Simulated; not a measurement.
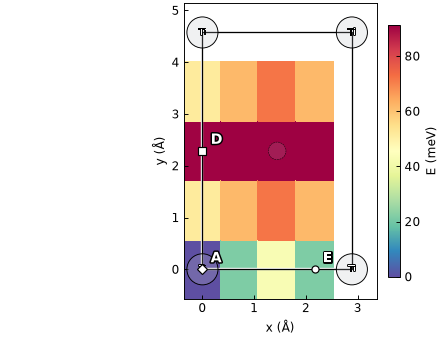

CO on a Ti(100) slab cut from the P6_3/mmc phase, its upper half relaxed before the scan (12 atoms of substrate and one adsorbate in a 2 × 1 cell). 
- CO (O end down) is moved over the surface cell at a fixed height above a rigid substrate; the origin of the map has the adsorbate above Ti11; the height is held at 3.10 Å.
- Places are given modulo a cell vector. The map is drawn in real space over the plane of the surface.
- Grid: 4 × 4 points; 9 points were computed and 7 follow by symmetry.
- Places are given in fractions of the 1 × 1 surface cell.
- Energies are in meV, from the lowest grid point.
- At a fixed height the lowest place need not be the adsorption site. The runs have no spin polarisation; a magnetic state may lie lower.
- Computed with an electronic-structure code, DFT PBE+D3(BJ), scalar-relativistic, plane waves, PAW. Settings: cutoff 420 eV, k-mesh 5×6×1, gaussian smearing 0.1 eV, no spin polarisation.

Drawn: one coloured cell a grid point, labelled circles for the atoms of the top layer and small ones for the second layer, the outline of one cell of the plane, lettered points.

Rank the lettered points by energy, lowest first.

A (0 meV), E (22 meV), D (91 meV).

PAW datasets: the set soft_1.

Time and hardware: the run behind this (14 atoms in its input) took 6.9 min of wall time on 4 threads of AMD EPYC 7R13 (Zen 3). Command: `dft run input.yaml --threads 4 --pin off --max-ram 12288MiB --backend cpu --events-out ev --progress --plain --runs-dir out`. The host was shared with other jobs. The program was a development build.
